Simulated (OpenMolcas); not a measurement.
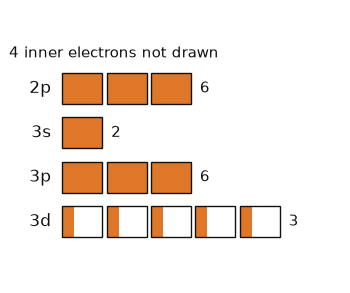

The outer shells of the leading configuration of the lowest level: a box for each of the 2l + 1 orbitals, shaded by the share of the shell that is filled, with the electron count at the right.

## Run report: Mn⁴⁺, multiconfigurational calculation

Mn⁴⁺, among 5 point charges of −1 e at 1.83 Å, trigonal bipyramid (D3h), axial distortion 1.15, whose field is part of the energies. Computed at this level: state-averaged CASSCF, active space 3 electrons in the shell 3d, basis ANO-RCC-VTZP, DKH2 scalar Hamiltonian, spin-orbit coupling by RASSI with atomic mean-field integrals (OpenMolcas).

**The input**
```
&GATEWAY
Coord
1

Mn 0.0 0.0 0.0
Basis=ANO-RCC-VTZP
Group=NoSym
NoMove
AngMom=0.0 0.0 0.0
AMFI
XField
5 Angstrom 0
1.830000 0.000000 0.000000 -1.000000
-0.915000 1.584826 0.000000 -1.000000
-0.915000 -1.584826 0.000000 -1.000000
0.000000 0.000000 2.104500 -1.000000
0.000000 0.000000 -2.104500 -1.000000
&SEWARD
&RASSCF
FileOrb=start.orb
Symmetry=1
Spin=4
nActEl=3 0 0
Inactive=9
Ras2=5
CIRoot=10 10 1
SDav=10
CIMx=300
Iter=120 100
PrWF=0.3
OrbListing=Nothing
MaxOrb=0
>>> COPY $Project.JobIph JOB001
&RASSCF
FileOrb=start.orb
Symmetry=1
Spin=2
nActEl=3 0 0
Inactive=9
Ras2=5
CIRoot=40 40 1
SDav=40
CIMx=300
Iter=120 100
PrWF=0.3
OrbListing=Nothing
MaxOrb=0
>>> COPY $Project.JobIph JOB002
&RASSI
NrOfJobIphs=2 10 40
1 2 3 4 5 6 7 8 9 10
1 2 3 4 5 6 7 8 9 10 11 12 13 14 15 16 17 18 19 20 21 22 23 24 25 26 27
28 29 30 31 32 33 34 35 36 37 38 39 40
IphNames
JOB001
JOB002
EJob
SpinOrbit
DIPRint=1.0
SOCoupling=1000.0
Subsets=2
Property=9
'ANGMOM' 1 'ANGMOM' 2 'ANGMOM' 3 'MLTPL  1' 1 'MLTPL  1' 2 'MLTPL  1' 3
'AMFI' 1 'AMFI' 2 'AMFI' 3
SOProperty=3
'ANGMOM' 1 'ANGMOM' 2 'ANGMOM' 3
```

The file start.orb holds starting orbitals from an earlier step. A driver script formed the levels outside the program, from RASSI's spin-orbit matrix and the active-space energies, averaged over the components of each term or state.

Hardware: 1 CPU thread, shared host.

Command:
```bash
OMP_NUM_THREADS=1 MOLCAS_MEM=1689 MOLCAS_PROJECT=a pymolcas a.inp > a.log  # once for each step of the input, in one work folder
```

**Log (extracts)**
```
--- SEWARD ---
Basis set label: MN.ANO-RCC...6S5P3D2F1G.

      Electronic valence basis set:
      ------------------
      Associated Effective Charge  25.000000 au
      Associated Actual Charge     25.000000 au
      Nuclear Model: Point charge

      Shell  nPrim  nBasis  Cartesian Spherical Contaminant
         s      21       6        X
         p      15       5        X
         d      10       3                 X
         f       6       2                 X
         g       4       1                 X
                  Relativistic Douglas-Kroll-Hess integrals:
                    - DKH order of Hamiltonian: 2
                    - DKH order of Properties : 0
                  Atomic mean-field integrals
--- RASSCF ---
Wave function specifications:
      -----------------------------

      Number of closed shell electrons          18
      Number of electrons in active shells       3
      Max number of holes in RAS1 space          0
      Max nr of electrons in RAS3 space          0
      Number of inactive orbitals                9
      Number of active orbitals                  5
      Number of secondary orbitals              45
      Spin quantum number                      1.5
      State symmetry                             1
Orbital specifications:
      -----------------------

      Symmetry species                           1
                                                 a
      Frozen orbitals                            0
      Inactive orbitals                          9
      Active orbitals                            5
      RAS1 orbitals                              0
      RAS2 orbitals                              5
      RAS3 orbitals                              0
      Secondary orbitals                        45
      Deleted orbitals                           0
      Number of basis functions                 59
      Number of CSFs                            10
      Number of root(s) required                10
      Iter CI   SX   CI       RASSCF       Energy    max ROT     max BLB   max BLB  Level Ln srch  Step   QN
          iter iter root      energy       change     param      element    value   shift minimum  type update
 Nr of preliminary CI iterations:   1
      Total energies have been shifted. Add                -1000.00 au
        1   1   10    0  -158.59751665    0.00E+00  -2.28E-01*   8  22 1 -5.91E-01*  0.00   0.00    SX    NO
        2   1   12    0  -158.98994746   -3.92E-01*  3.05E-02    9  23 1  2.26E-01*  0.00   0.00    SX    NO
        3   1   11    0  -159.01065853   -2.07E-02*  2.21E-02    8  22 1 -6.82E-02*  0.00   0.00    SX    NO
        4   1   11    0  -159.01397861   -3.32E-03* -1.10E-02    9  23 1  3.35E-02*  0.00   0.00    SX    NO
        5   1   10    0  -159.01460200   -6.23E-04*  3.91E-03    8  22 1 -1.44E-02*  0.00   0.68    QN   YES
        6   1    7    0  -159.01477453   -1.73E-04* -1.68E-04    8  22 1 -3.23E-04*  0.00   1.02    QN   YES
        7   1    7    0  -159.01477470   -1.69E-07* -6.10E-05    9  23 1  6.06E-05   0.00   0.79    QN   YES
        8   1    5    0  -159.01477472   -1.74E-08* -9.28E-06    9  23 1  8.90E-06   0.00   0.96    QN   YES
        9   1    5    0  -159.01477472   -1.66E-10   1.85E-06    8  10 1 -1.69E-06   0.00   0.82    QN   YES
      Convergence after  9 iterations
       10   1    5    0  -159.01477472   -1.64E-11   1.85E-06    8  10 1 -5.68E-07   0.00   0.82    QN   YES
      Natural orbitals and occupation numbers for root  1
      sym 1:   0.000000   1.000000   0.000000   1.000000   1.000000
      Natural orbitals and occupation numbers for root  2
      sym 1:   1.000000   1.000000  -0.000000   1.000000   0.000000
      Natural orbitals and occupation numbers for root  3
      sym 1:   0.700502   0.700502   0.299498   0.299498   1.000000
::    RASSCF root number  1 Total energy:  -1159.04587665
::    RASSCF root number  2 Total energy:  -1159.04587665
::    RASSCF root number  3 Total energy:  -1159.04115003
::    RASSCF root number  4 Total energy:  -1159.04115003
::    RASSCF root number  5 Total energy:  -1159.04109934
::    RASSCF root number  6 Total energy:  -1159.04107663
::    RASSCF root number  7 Total energy:  -1159.03846099
::    RASSCF root number  8 Total energy:  -1158.95264523
::    RASSCF root number  9 Total energy:  -1158.95020583
::    RASSCF root number 10 Total energy:  -1158.95020583
--- RASSCF ---
Wave function specifications:
      -----------------------------

      Number of closed shell electrons          18
      Number of electrons in active shells       3
      Max number of holes in RAS1 space          0
      Max nr of electrons in RAS3 space          0
      Number of inactive orbitals                9
      Number of active orbitals                  5
      Number of secondary orbitals              45
      Spin quantum number                      0.5
      State symmetry                             1
Orbital specifications:
      -----------------------

      Symmetry species                           1
                                                 a
      Frozen orbitals                            0
      Inactive orbitals                          9
      Active orbitals                            5
      RAS1 orbitals                              0
      RAS2 orbitals                              5
      RAS3 orbitals                              0
      Secondary orbitals                        45
      Deleted orbitals                           0
      Number of basis functions                 59
      Number of CSFs                            40
      Number of root(s) required                40
      Iter CI   SX   CI       RASSCF       Energy    max ROT     max BLB   max BLB  Level Ln srch  Step   QN
          iter iter root      energy       change     param      element    value   shift minimum  type update
 Nr of preliminary CI iterations:   1
      Total energies have been shifted. Add                -1000.00 au
        1   1    9    0  -158.88174050    0.00E+00  -1.18E-02   12  29 1 -1.11E-02*  0.00   0.00    SX    NO
        2   1   10    0  -158.88246626   -7.26E-04* -3.57E-03    8  21 1 -1.28E-02*  0.00   0.00    SX    NO
        3   1    9    0  -158.88254678   -8.05E-05*  1.84E-03    9  22 1  4.51E-03*  0.00   0.00    SX    NO
        4   1    8    0  -158.88256286   -1.61E-05*  8.19E-04    9  22 1 -2.32E-03*  0.00   0.00    SX    NO
        5   1    8    0  -158.88256636   -3.50E-06*  2.62E-04    9  22 1  1.06E-03*  0.00   0.68    QN   YES
        6   1    5    0  -158.88256734   -9.79E-07* -2.54E-06    6  17 1  2.98E-06   0.00   1.00    QN   YES
        7   1    4    0  -158.88256734   -2.48E-11  -7.44E-07   10  19 1 -5.30E-07   0.00   0.84    QN   YES
      Convergence after  7 iterations
        8   1    4    0  -158.88256734   -4.09E-12  -7.44E-07    9  10 1  8.53E-08   0.00   0.84    QN   YES
      Natural orbitals and occupation numbers for root  1
      sym 1:   0.466255   0.784515   0.498459   0.466255   0.784515
      Natural orbitals and occupation numbers for root  2
      sym 1:   0.383344   0.791195   0.623739   0.705684   0.496038
      Natural orbitals and occupation numbers for root  3
      sym 1:   0.791195   0.705684   0.383223   0.623631   0.496267
::    RASSCF root number  1 Total energy:  -1158.95090194
::    RASSCF root number  2 Total energy:  -1158.95041910
::    RASSCF root number  3 Total energy:  -1158.95041910
::    RASSCF root number  4 Total energy:  -1158.95011527
::    RASSCF root number  5 Total energy:  -1158.95011527
::    RASSCF root number  6 Total energy:  -1158.94950789
::    RASSCF root number  7 Total energy:  -1158.94950788
::    RASSCF root number  8 Total energy:  -1158.94818593
::    RASSCF root number  9 Total energy:  -1158.94818516
::    RASSCF root number 10 Total energy:  -1158.92320048
::    RASSCF root number 11 Total energy:  -1158.92268070
::    RASSCF root number 12 Total energy:  -1158.92268070
::    RASSCF root number 13 Total energy:  -1158.92043689
::    RASSCF root number 14 Total energy:  -1158.92043689
::    RASSCF root number 15 Total energy:  -1158.91848472
::    RASSCF root number 16 Total energy:  -1158.91848472
::    RASSCF root number 17 Total energy:  -1158.91839185
::    RASSCF root number 18 Total energy:  -1158.91837581
::    RASSCF root number 19 Total energy:  -1158.91824604
::    RASSCF root number 20 Total energy:  -1158.91824604
::    RASSCF root number 21 Total energy:  -1158.91746077
::    RASSCF root number 22 Total energy:  -1158.91677441
::    RASSCF root number 23 Total energy:  -1158.91677441
::    RASSCF root number 24 Total energy:  -1158.90822366
::    RASSCF root number 25 Total energy:  -1158.90822365
::    RASSCF root number 26 Total energy:  -1158.90819978
::    RASSCF root number 27 Total energy:  -1158.90819978
::    RASSCF root number 28 Total energy:  -1158.90689854
::    RASSCF root number 29 Total energy:  -1158.83026180
::    RASSCF root number 30 Total energy:  -1158.83026180
--- RASSI ---
SPIN-FREE ENERGIES:
  (Shifted by EMIN (a.u.) =      -1159.0458766536)

 SF State       Relative EMIN(au)   Rel lowest level(eV)    D:o, cm**(-1)      L_eff

     1             0.0000000000        0.0000000000              0.0000         3.0
     2             0.0000000040        0.0000001082              0.0009         3.0
     3             0.0047266270        0.1286180727           1037.3747         3.0
     4             0.0047266285        0.1286181133           1037.3750         3.0
     5             0.0047773113        0.1299972624           1048.4986         3.0
     6             0.0048000199        0.1306151963           1053.4826         3.0
     7             0.0074156643        0.2017905064           1627.5502         3.0
     8             0.0932314264        2.5369563529          20461.9329         1.0
    11             0.0949747116        2.5843935601          20844.5398         4.0
    12             0.0954575551        2.5975324019          20950.5117         4.0
    13             0.0954575558        2.5975324201          20950.5119         4.0
     9             0.0956708210        2.6033356640          20997.3182         1.0
    10             0.0956708239        2.6033357407          20997.3188         1.0
    14             0.0957613799        2.6057998970          21017.1936         4.0
    15             0.0957613799        2.6057998970          21017.1936         4.0
    16             0.0963687678        2.6223277635          21150.4998         4.0
    17             0.0963687697        2.6223278131          21150.5002         4.0
    18             0.0976907188        2.6582998832          21440.6345         4.0
    19             0.0976914889        2.6583208375          21440.8035         4.0
    20             0.1226761730        3.3381887258          26924.3078         4.3
    21             0.1231959512        3.3523326128          27038.3860         4.1
    22             0.1231959522        3.3523326379          27038.3862         4.1
    23             0.1254397640        3.4133898683          27530.8460         4.9
    24             0.1254397659        3.4133899198          27530.8464         4.9
    25             0.1273919379        3.4665112276          27959.2986         5.0
    26             0.1273919379        3.4665112276          27959.2986         5.0
    27             0.1274848079        3.4690383486          27979.6812         5.0
    28             0.1275008473        3.4694748013          27983.2014         5.0
    29             0.1276306095        3.4730058128          28011.6810         2.8
    30             0.1276306095        3.4730058128          28011.6810         2.8
    31             0.1284158788        3.4943740777          28184.0277         2.6
    32             0.1291022484        3.5130511474          28334.6684         5.0
    33             0.1291022484        3.5130511474          28334.6684         5.0
    34             0.1376529981        3.7457288993          30211.3410         2.1
    35             0.1376529995        3.7457289371          30211.3413         2.1
    36             0.1376768733        3.7463785770          30216.5810         2.3
    37             0.1376768744        3.7463786058          30216.5813         2.3
    38             0.1389781118        3.7817870811          30502.1699         2.0
    39             0.2156148536        5.8671790620          47321.9905         3.0
    40             0.2156148543        5.8671790798          47321.9907         3.0
Eigenvalues of complex Hamiltonian:
   -----------------------------------
  (Shifted by EMIN (a.u.) =      -1159.0458766536)

 SO State       Relative EMIN(au)   Rel lowest level(eV)    D:o, cm**(-1)     J-value

     1            -0.0025388972        0.0000000000              0.0000         2.1
     2            -0.0025388972        0.0000000000              0.0000         2.1
     3            -0.0019175430        0.0169079102            136.3715         1.8
     4            -0.0019175430        0.0169079102            136.3715         1.8
     5            -0.0005165314        0.0550313785            443.8580         1.9
     6            -0.0005165314        0.0550313785            443.8580         1.9
     7             0.0014500988        0.1085461112            875.4834         2.2
     8             0.0014500988        0.1085461112            875.4834         2.2
     9             0.0021843756        0.1285268019           1036.6386         2.1
    10             0.0021843756        0.1285268019           1036.6386         2.1
    11             0.0024027988        0.1344703978           1084.5769         2.2
    12             0.0024027988        0.1344703978           1084.5769         2.2
    13             0.0042117123        0.1836934441           1481.5875         2.5
    14             0.0042117123        0.1836934441           1481.5875         2.5
    15             0.0043177813        0.1865797277           1504.8670         3.4
    16             0.0043177813        0.1865797277           1504.8670         3.4
    17             0.0045559344        0.1930602042           1557.1356         3.1
    18             0.0045559344        0.1930602042           1557.1356         3.1
    19             0.0061316558        0.2359377676           1902.9664         2.6
    20             0.0061316558        0.2359377676           1902.9664         2.6
    21             0.0062829624        0.2400550302           1936.1744         3.6
    22             0.0062829624        0.2400550302           1936.1744         3.6
    23             0.0076059264        0.2760547142           2226.5314         1.7
    24             0.0076059264        0.2760547142           2226.5314         1.7
    25             0.0085447315        0.3016009021           2432.5753         4.0
    26             0.0085447315        0.3016009021           2432.5753         4.0
    27             0.0091183451        0.3172097227           2558.4690         4.4
    28             0.0091183451        0.3172097227           2558.4690         4.4
    29             0.0924363676        2.5844086139          20844.6612         1.0
    30             0.0924363676        2.5844086139          20844.6612         1.0
    31             0.0926125883        2.5892038247          20883.3372         1.1
    32             0.0926125883        2.5892038247          20883.3372         1.1
    33             0.0937442319        2.6199974154          21131.7043         3.5
    34             0.0937442319        2.6199974154          21131.7043         3.5
    35             0.0942987712        2.6350871987          21253.4116         1.6
    36             0.0942987712        2.6350871987          21253.4116         1.6
    37             0.0944532502        2.6392907861          21287.3158         1.4
    38             0.0944532502        2.6392907861          21287.3158         1.4
    39             0.0944682430        2.6396987607          21290.6063         3.3
    40             0.0944682430        2.6396987607          21290.6063         3.3
    41             0.0956575443        2.6720612973          21551.6278         2.2
Weights of the five most important spin-orbit-free states for each spin-orbit state.

 SO State  Total energy (au)           Spin-free states, spin, and weights
 -------------------------------------------------------------------------------------------------------
    1        -0.002539       1 1.5  0.4593    2 1.5  0.4593    3 1.5  0.0379    4 1.5  0.0379    7 1.5  0.0049
    2        -0.002539       1 1.5  0.4593    2 1.5  0.4593    3 1.5  0.0379    4 1.5  0.0379    7 1.5  0.0049
    3        -0.001918       1 1.5  0.3989    2 1.5  0.3989    5 1.5  0.0586    6 1.5  0.0583    4 1.5  0.0404
    4        -0.001918       1 1.5  0.3989    2 1.5  0.3989    5 1.5  0.0586    6 1.5  0.0583    4 1.5  0.0404
    5        -0.000517       2 1.5  0.4095    1 1.5  0.4095    5 1.5  0.0571    6 1.5  0.0566    3 1.5  0.0334
    6        -0.000517       2 1.5  0.4095    1 1.5  0.4095    5 1.5  0.0571    6 1.5  0.0566    3 1.5  0.0334
    7         0.001450       2 1.5  0.4543    1 1.5  0.4542    5 1.5  0.0457    6 1.5  0.0452   19 0.5  0.0002
    8         0.001450       2 1.5  0.4543    1 1.5  0.4542    5 1.5  0.0457    6 1.5  0.0452   19 0.5  0.0002
    9         0.002184       5 1.5  0.4286    6 1.5  0.4250    2 1.5  0.0352    1 1.5  0.0352    3 1.5  0.0331
   10         0.002184       5 1.5  0.4286    6 1.5  0.4250    2 1.5  0.0352    1 1.5  0.0352    3 1.5  0.0331
   11         0.002403       4 1.5  0.3667    3 1.5  0.3667    7 1.5  0.2359    2 1.5  0.0151    1 1.5  0.0151
   12         0.002403       4 1.5  0.3667    3 1.5  0.3667    7 1.5  0.2359    2 1.5  0.0151    1 1.5  0.0151
```

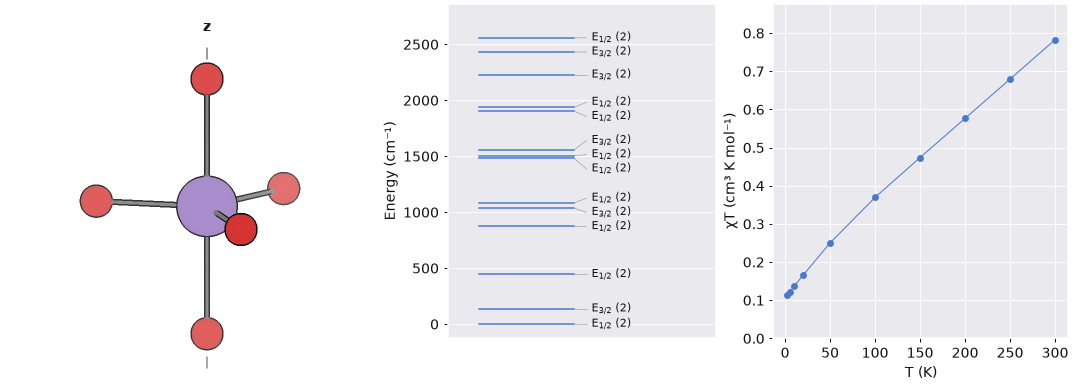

Mn⁴⁺ (3d³) among 5 point charges of −1 e at 1.83 Å, arranged as: trigonal bipyramid (D3h), axial distortion 1.15, with its levels and susceptibility. Labels give the representation in O, Td, D4 or D3 as the site allows (double group for half-integer spin) where it could be assigned and, in brackets, the degeneracy; spin-free states, where drawn, share the zero of the spin-orbit levels. Powder susceptibility by Van Vleck's formula. The ground level is E₁/₂, a Kramers doublet, 100 % from states of spin multiplicity 4. Its principal g values are 0.21, 0.21 and 1.83, easy-axis. The next level lies at 136 cm⁻¹ (E₃/₂). χT is 0.114 cm³ K mol⁻¹ at 2 K and 0.783 at 300 K, an effective moment of 2.50 μB.

**Key numbers**

- outcome: converged
- energy of the lowest spin-free term: −1159.04588 hartree
- energy of the lowest spin-orbit level: −1159.04842 hartree
- largest spread among components of a term: 0.2 cm⁻¹
- wall time: 16 s

**Remarks**

Without dynamic correlation the splittings between terms come out too large, often by 20 to 50 %. Limits: point charges lack covalency, field too small at true ligand charges.
